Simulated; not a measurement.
# Atoms in CaMn₂P₂

CaMn₂P₂, trigonal, space group P3̄m1 (No. 164), with a = 3.866 Å and c = 6.604 Å. The picture shows the structure after relaxing cell and atoms with PBE with D3(BJ) dispersion.

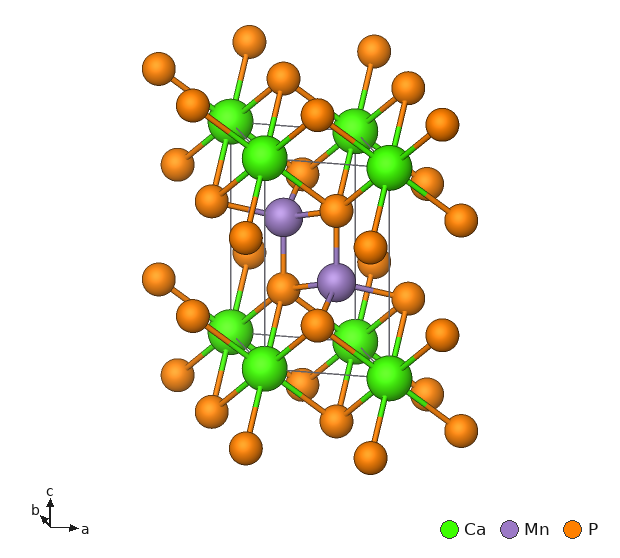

The frame is the conventional cell. Atoms beyond the cell are drawn where they complete the neighbours of those inside.

## Read from the plot

1. By how many P atoms is Ca surrounded, and in which shape?
2. How many P atoms surround each Mn, and how are they arranged?

## Answers

1. Six P, at the corners of a distorted octahedron, 2.89 Å away.
2. Four P, at the corners of a tetrahedron, 2.25–2.34 Å away.

Measured cost: 43 s on 8 threads of Arm Neoverse V2, shared host (cell relaxation, PBE+D3(BJ), spin-polarised, CaMn2P2, 5 atoms, k-mesh 9×9×6, cutoff 420 eV).
